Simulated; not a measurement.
# The refractive index n and extinction coefficient k of CdTe

CdTe (space group F4̄3m, No. 216), a = 6.480 Å. The run used LDA, for independent particles, on a mesh of 10 × 10 × 10 k-points with the bands interpolated in between, with Gaussian lines of 0.17 eV full width. The curves follow from the dielectric function.

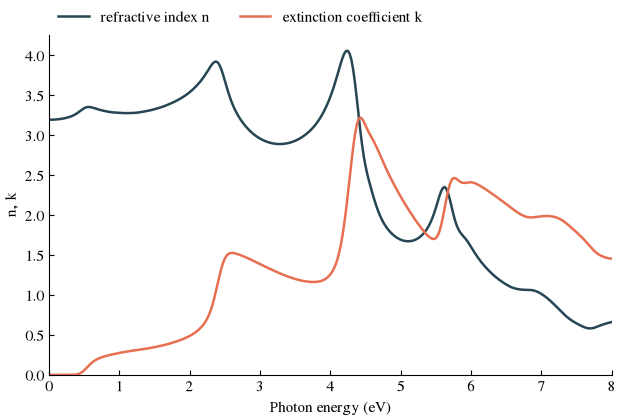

k, which sets how fast the wave dies away, is largest at 4.4 eV (3.22).

The attraction between electron and hole is left out; it would move strength to lower energies. Local fields are left out too. LDA as a rule gives too small a gap, while the missing spin–orbit coupling, sizeable for Te, as a rule widens it.

Unless a measurement is named, the values are calculated.

Measured cost: 63 s on 4 threads of AMD EPYC (Zen 3), shared host (SCF, optical response and bands, LDA, CdTe, 2 atoms, k-mesh 6×6×6, cutoff 420 eV, dense mesh 10×10×10).
